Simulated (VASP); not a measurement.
# CdSe (Cadmoselite) with r2SCAN + rVV10: from relaxation to properties, part 3 of 8

Aim: relax CdSe (Cadmoselite) with r2SCAN + rVV10, compute its properties on that cell and hold them against experiment. The start is a cell from a database of measured crystal structures.

VASP 6.6.1, plane waves and PAW; the level of theory is named at each step.

So far, gap on the k-mesh (eV): step 3 (full relaxation (r2SCAN + rVV10)) 1.07. The relaxed cell has a = 4.316, c = 7.045 Å (conventional setting).

The database entry behind the starting cell differs from later determinations by our own check (inner coordinate of an old entry), so it need not match the best structure at ambient conditions.

## 4. Second relaxation

Level of this step: r2SCAN with rVV10; plane waves and PAW (Cd, Se) (VASP).

A relaxation keeps the plane waves of the cell it began with, so it is repeated from the new cell, on a basis made for it.

Input file INCAR:

```
SYSTEM = CdSe
PREC = Accurate
ENCUT = 400
EDIFF = 1E-06
NELM = 100
ISMEAR = 0
SIGMA = 0.05
LREAL = .FALSE.
ALGO = Normal
METAGGA = R2SCAN
LUSE_VDW = .TRUE.
IVDW_NL = 2
BPARAM = 11.95
CPARAM = 0.0093
LASPH = .TRUE.
NBANDS = 24
LORBIT = 11
LWAVE = .FALSE.
LCHARG = .FALSE.
KPAR = 4
IBRION = 2
NSW = 60
ISIF = 3
EDIFFG = -0.01
```

Input file POSCAR:

```
CdSe
1.0
    4.3156289234      0.0000000000      0.0000000000
   -2.1578144617      3.7374442810      0.0000000000
    0.0000000000      0.0000000000      7.0446329691
Cd Se
2 2
Direct
    0.3333333333      0.6666666667      0.0046907969
    0.6666666667      0.3333333333      0.5046907969
    0.3333333333      0.6666666667      0.3803092031
    0.6666666667      0.3333333333      0.8803092031
```

Input file KPOINTS:

```
Automatic mesh
0
Gamma
6 6 3
0 0 0
```

PAW data sets: Cd and Se (PBE family, release 64).

Run with:

```
> mpirun -np 4 vasp_std
```

The log of the run:

```text
[... set-up lines as in an earlier step ...]
 entering main loop
       N       E                     dE             d eps       ncg     rms          rms(c)
Total rVV10 correction in eV:      1.1451381    44.2282166
Total rVV10 correction in eV:      1.1451381    44.2282166
Total rVV10 correction in eV:      1.1451381    44.2282166
Total rVV10 correction in eV:      1.1451381    44.2282166
DAV:   1     0.143680852002E+03    0.14368E+03   -0.15092E+04   672   0.112E+03
DAV:   2    -0.700920691659E+02   -0.21377E+03   -0.20816E+03   792   0.303E+02
DAV:   3    -0.803247782581E+02   -0.10233E+02   -0.10211E+02   800   0.690E+01
DAV:   4    -0.803891316994E+02   -0.64353E-01   -0.64338E-01   768   0.534E+00
DAV:   5    -0.803896420727E+02   -0.51037E-03   -0.51035E-03   808   0.421E-01    0.823E+00
Total rVV10 correction in eV:      1.1542252    44.2282163
Total rVV10 correction in eV:      1.1542252    44.2282163
Total rVV10 correction in eV:      1.1542252    44.2282163
Total rVV10 correction in eV:      1.1542252    44.2282163
DAV:   6    -0.706622982225E+02    0.97273E+01   -0.71574E+00   680   0.318E+01    0.106E+01
Total rVV10 correction in eV:      1.1589796    44.2282163
Total rVV10 correction in eV:      1.1589796    44.2282163
Total rVV10 correction in eV:      1.1589796    44.2282163
Total rVV10 correction in eV:      1.1589796    44.2282163
DAV:   7    -0.706186207000E+02    0.43678E-01   -0.47548E-01   792   0.573E+00    0.794E+00
Total rVV10 correction in eV:      1.1724614    44.2282163
Total rVV10 correction in eV:      1.1724614    44.2282163
Total rVV10 correction in eV:      1.1724614    44.2282163
Total rVV10 correction in eV:      1.1724614    44.2282163
DAV:   8    -0.706306396400E+02   -0.12019E-01   -0.24371E-01   704   0.506E+00    0.171E+00
Total rVV10 correction in eV:      1.1792205    44.2282163
Total rVV10 correction in eV:      1.1792205    44.2282163
Total rVV10 correction in eV:      1.1792205    44.2282163
Total rVV10 correction in eV:      1.1792205    44.2282163
DAV:   9    -0.706337739140E+02   -0.31343E-02   -0.41311E-02   816   0.133E+00    0.284E-01
Total rVV10 correction in eV:      1.1792060    44.2282163
Total rVV10 correction in eV:      1.1792060    44.2282163
Total rVV10 correction in eV:      1.1792060    44.2282163
Total rVV10 correction in eV:      1.1792060    44.2282163
DAV:  10    -0.706334224566E+02    0.35146E-03   -0.33670E-03   728   0.453E-01    0.157E-01
Total rVV10 correction in eV:      1.1789268    44.2282163
Total rVV10 correction in eV:      1.1789268    44.2282163
Total rVV10 correction in eV:      1.1789268    44.2282163
Total rVV10 correction in eV:      1.1789268    44.2282163
DAV:  11    -0.706333947525E+02    0.27704E-04   -0.19957E-03   736   0.449E-01    0.687E-02
Total rVV10 correction in eV:      1.1788394    44.2282163
Total rVV10 correction in eV:      1.1788394    44.2282163
Total rVV10 correction in eV:      1.1788394    44.2282163
Total rVV10 correction in eV:      1.1788394    44.2282163
DAV:  12    -0.706334166546E+02   -0.21902E-04   -0.11622E-04   760   0.103E-01    0.410E-02
Total rVV10 correction in eV:      1.1789676    44.2282163
Total rVV10 correction in eV:      1.1789676    44.2282163
Total rVV10 correction in eV:      1.1789676    44.2282163
Total rVV10 correction in eV:      1.1789676    44.2282163
DAV:  13    -0.706334135218E+02    0.31328E-05   -0.46966E-05   760   0.682E-02    0.399E-03
Total rVV10 correction in eV:      1.1789692    44.2282163
Total rVV10 correction in eV:      1.1789692    44.2282163
Total rVV10 correction in eV:      1.1789692    44.2282163
Total rVV10 correction in eV:      1.1789692    44.2282163
DAV:  14    -0.706334142852E+02   -0.76340E-06   -0.63541E-07   536   0.626E-03
Total rVV10 correction in eV:      1.1789649    44.2282163
Total rVV10 correction in eV:      1.1789649    44.2282163
Total rVV10 correction in eV:      1.1789649    44.2282163
Total rVV10 correction in eV:      1.1789649    44.2282163
Total rVV10 correction in eV:      1.1789682    44.2282163
Total rVV10 correction in eV:      1.1789682    44.2282163
Total rVV10 correction in eV:      1.1789682    44.2282163
Total rVV10 correction in eV:      1.1789682    44.2282163
   1 F= -.70633414E+02 E0= -.70633414E+02  d E =-.706334E+02
 curvature:   0.00 expect dE= 0.000E+00 dE for cont linesearch  0.000E+00
 trial: gam= 0.00000 g(F)=  0.101E-05 g(S)=  0.389E-05 ort = 0.000E+00 (trialstep = 0.100E+01)
 search vector abs. value=  0.490E-05
 reached required accuracy - stopping structural energy minimisation
```

Wall time 78 s (4 MPI ranks of AMD EPYC 7R43, shared host); peak memory 1.3 GiB; 5.2 min of CPU time.

OUTCAR, selected parts (step 4):

```text
  LATTYP: Found a hexagonal cell.
 ALAT       =     4.3156289234
 C/A-ratio  =     1.6323537297

 Found     14 irreducible k-points:

   ENCUT  =  400.0 eV  29.40 Ry    5.42 a.u.   7.04  7.04 11.49*2*pi/ulx,y,z

   NELECT =      36.0000    total number of electrons

 E-fermi :   0.7777

 k-point     1 :       0.0000    0.0000    0.0000
  band No.  band energies     occupation
    ...
     14      -0.2035      2.00000
     15      -0.2035      2.00000
     16       0.5084      2.00000
     17       0.5589      2.00000
     18       0.5589      2.00000
     19       1.6334      0.00000
     20       3.1835      0.00000
     21       6.9085      0.00000
     22       6.9085      0.00000
     23       7.2051      0.00000
    ...

 k-point     2 :       0.1667    0.0000    0.0000
  band No.  band energies     occupation
    ...
     14      -1.2298      2.00000
     15      -0.7715      2.00000
     16      -0.5252      2.00000
     17       0.3027      2.00000
     18       0.3671      2.00000
     19       2.8947      0.00000
     20       4.1261      0.00000
     21       6.1830      0.00000
     22       7.2494      0.00000
     23       7.2872      0.00000
    ...

  Total        0.0127016      0.0127016     -0.0000880      0.0000000      0.0000000      0.0000000
  in kB        0.1790987      0.1790987     -0.0012413      0.0000000      0.0000000      0.0000000
  external PRESSURE =       0.1189854 kB  Pullay stress =       0.0000000 kB

  energy-cutoff  :      400.00
  volume of cell :      113.63
      direct lattice vectors                 reciprocal lattice vectors
     4.315628923  0.000000000  0.000000000     0.231715937  0.133781259  0.000000000
    -2.157814462  3.737444281  0.000000000     0.000000000  0.267562517  0.000000000
     0.000000000  0.000000000  7.044632969     0.000000000  0.000000000  0.141952037

 POSITION                                       TOTAL-FORCE (eV/Angst)
 -----------------------------------------------------------------------------------
     -0.00000      2.49163      0.03304        -0.000000      0.000000      0.002286
      2.15781      1.24581      3.55536         0.000000     -0.000000      0.002286
     -0.00000      2.49163      2.67914         0.000000      0.000000     -0.002286
      2.15781      1.24581      6.20146         0.000000     -0.000000     -0.002286
 -----------------------------------------------------------------------------------
    total drift:                               -0.000000      0.000000      0.007965

  FREE ENERGIE OF THE ION-ELECTRON SYSTEM (eV)
  ---------------------------------------------------
  free  energy   TOTEN  =       -70.6334142852 eV

  energy  without entropy=      -70.6334142852  energy(sigma->0) =      -70.63341429

 total charge
# of ion       s       p       d       tot
------------------------------------------
    1        0.419   0.302   9.567  10.287
    2        0.419   0.302   9.567  10.287
    3        1.437   2.444   0.021   3.902
    4        1.437   2.444   0.021   3.902
--------------------------------------------------
tot          3.711   5.491  19.176  28.379

[... 5 parts as in an earlier step ...]

[... 7 further parts left out ...]
```

Little changed from the start: no atom moved by 0.005 Å and no cell edge by 0.1 %.

Numbers from this step:

```yaml
free_energy_toten: -70.6334 eV
fermi_energy: 0.7777 eV
pressure: 0.01190 GPa
scf_cycles_over_all_ionic_steps: 14
gap_on_the_k_mesh: 1.075 eV
least_direct_gap_on_the_k_mesh: 1.075 eV
```

It ends with a largest force of 0.002 eV/Å and a pressure of 0.01 GPa. The volume moved by under 0.01 %: the run met its threshold at the first step.

## 5. Single point with fields (r2SCAN + rVV10)

A single point on the relaxed cell gives a clean self-consistent state, with density, ELF and potential written out.

INCAR, as its differences from that of step 4:

```diff
@@ -18,7 +18,5 @@
 LWAVE = .FALSE.
-LCHARG = .FALSE.
-KPAR = 4
-IBRION = 2
-NSW = 60
-ISIF = 3
-EDIFFG = -0.01
+LCHARG = .TRUE.
+ISIF = 2
+LELF = .TRUE.
+LVHAR = .TRUE.
```

POSCAR is that of step 4.

KPOINTS is that of step 4.

Run with:

```
> mpirun -np 4 vasp_std
```

The log of the run:

```text
[banner, memory and clock lines left out]
running    4 mpi-ranks, on    1 nodes
 distrk:  each k-point on    4 cores,    1 groups
 distr:  one band on    1 cores,    4 groups

 POSCAR found type information on POSCAR CdSe
 POSCAR found :  2 types and       4 ions
 [... a notice as in an earlier step ...]

 [... a notice as in an earlier step ...]

 LDA part: xc-table for (None), standard interpolation
 POSCAR, INCAR and KPOINTS ok, starting setup
 FFT: planning ... GRIDC
 FFT: planning ... GRID_SOFT
 FFT: planning ... GRID
 WAVECAR not read
 entering main loop
       N       E                     dE             d eps       ncg     rms          rms(c)
Total rVV10 correction in eV:      1.1451381    44.2282166
[... 1 cycle as in an earlier step ...]
DAV:   2    -0.700920691660E+02   -0.21377E+03   -0.20816E+03   792   0.303E+02
DAV:   3    -0.803247782582E+02   -0.10233E+02   -0.10211E+02   800   0.690E+01
[... 1 cycle as in an earlier step ...]
DAV:   5    -0.803896420728E+02   -0.51037E-03   -0.51035E-03   808   0.421E-01    0.823E+00
Total rVV10 correction in eV:      1.1542252    44.2282163
DAV:   6    -0.706622982226E+02    0.97273E+01   -0.71574E+00   680   0.318E+01    0.106E+01
Total rVV10 correction in eV:      1.1589796    44.2282163
DAV:   7    -0.706186207001E+02    0.43678E-01   -0.47548E-01   792   0.573E+00    0.794E+00
Total rVV10 correction in eV:      1.1724614    44.2282163
DAV:   8    -0.706306396401E+02   -0.12019E-01   -0.24371E-01   704   0.506E+00    0.171E+00
Total rVV10 correction in eV:      1.1792205    44.2282163
[... 1 cycle as in an earlier step ...]
Total rVV10 correction in eV:      1.1792060    44.2282163
DAV:  10    -0.706334224567E+02    0.35146E-03   -0.33670E-03   728   0.453E-01    0.157E-01
Total rVV10 correction in eV:      1.1789268    44.2282163
DAV:  11    -0.706333947527E+02    0.27704E-04   -0.19957E-03   736   0.449E-01    0.687E-02
Total rVV10 correction in eV:      1.1788394    44.2282163
[... 1 cycle as in an earlier step ...]
Total rVV10 correction in eV:      1.1789676    44.2282163
DAV:  13    -0.706334135221E+02    0.31325E-05   -0.46966E-05   760   0.682E-02    0.399E-03
Total rVV10 correction in eV:      1.1789692    44.2282163
DAV:  14    -0.706334142852E+02   -0.76306E-06   -0.63540E-07   536   0.626E-03
Total rVV10 correction in eV:      1.1789649    44.2282163
Total rVV10 correction in eV:      1.1789682    44.2282163
   1 F= -.70633414E+02 E0= -.70633414E+02  d E =-.250291E-11
```

Elapsed: 43 s, on 4 MPI ranks; peak memory 0.65 GiB; 2.8 min of CPU time.

OUTCAR, selected parts (step 5):

```text
 Found     14 irreducible k-points:

   NELECT =      36.0000    total number of electrons

 E-fermi :   0.7777

  Total        0.0127016      0.0127016     -0.0000880      0.0000000      0.0000000      0.0000000
  in kB        0.1790986      0.1790986     -0.0012410      0.0000000      0.0000000      0.0000000
  external PRESSURE =       0.1189854 kB  Pullay stress =       0.0000000 kB

 POSITION                                       TOTAL-FORCE (eV/Angst)
 -----------------------------------------------------------------------------------
     -0.00000      2.49163      0.03304         0.000000      0.000000      0.002286
      2.15781      1.24581      3.55536        -0.000000      0.000000      0.002286
     -0.00000      2.49163      2.67914         0.000000      0.000000     -0.002286
      2.15781      1.24581      6.20146        -0.000000     -0.000000     -0.002286
 -----------------------------------------------------------------------------------
    total drift:                               -0.000000      0.000000      0.007965

  energy  without entropy=      -70.6334142851  energy(sigma->0) =      -70.63341429

[... 18 parts as in an earlier step ...]
```

This step gave:

```yaml
scf_cycles: 14
```

Valence electrons inside each PAW sphere by angular momentum. Sphere charges, by row:

```tsv
atom	s (e)	p (e)	d (e)	tot (e)
Cd1	0.419	0.302	9.567	10.29
Cd2	0.419	0.302	9.567	10.29
Se3	1.437	2.444	0.021	3.902
Se4	1.437	2.444	0.021	3.902
```

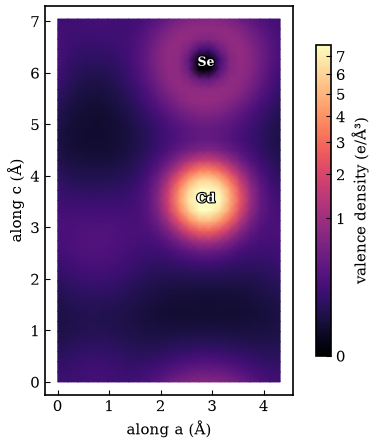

Valence density in the ac plane at fractional y = 0.333, with atoms of Cd and Se within 0.2 Å of it. It is the smooth field of the valence electrons, not physical close to the nuclei. The colour scale is stretched toward low values.

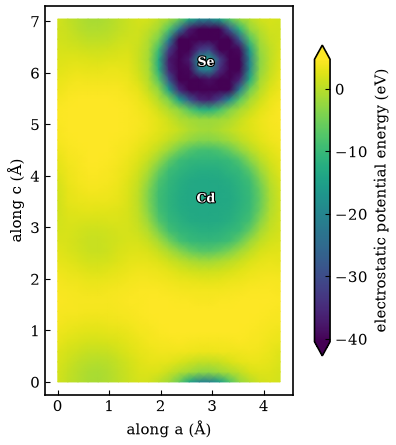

Electrostatic potential energy in the ac plane at fractional y = 0.333, with atoms of Cd and Se within 0.2 Å of it. With pseudopotentials it is smooth inside the atoms' cores, unlike the true potential.

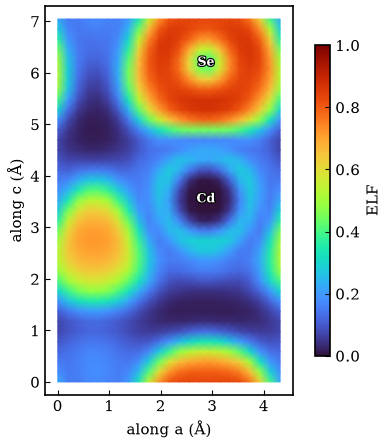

ELF in the ac plane at fractional y = 0.333, with atoms of Cd and Se within 0.2 Å of it. It is the smooth field of the valence electrons, not physical close to the nuclei.

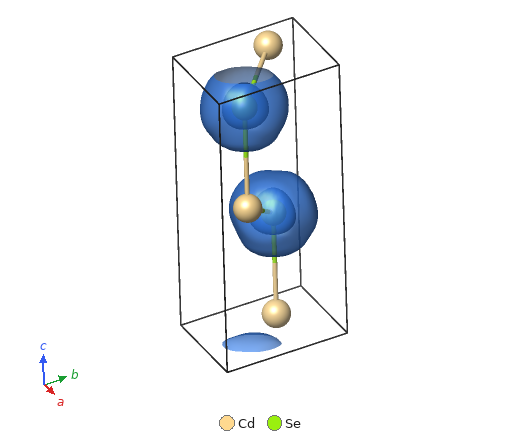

Surface of ELF = 0.8.

In this run the pressure is 0.01 GPa, small enough to go on.

[end of part 3 of 8]

[Lines on the potential files, build, host, timing and source positions are cut from VASP's logs without a mark.]

[Logs are printed without paths, hosts, clocks, repeated set-up lines and the standing remarks that a program may print on its own settings, such as how far it seeks lower states.]

[Hosts, paths, dates, database ids (printed as entryN), source tags and the programs' standing remarks are cut or masked in the printed files.]

[A measured line is paired with the nearest computed mode of its activity, which favours agreement.]

[In band tables of VASP the shares of atoms and orbitals are scaled to a sum of 1 inside the atoms' spheres.]
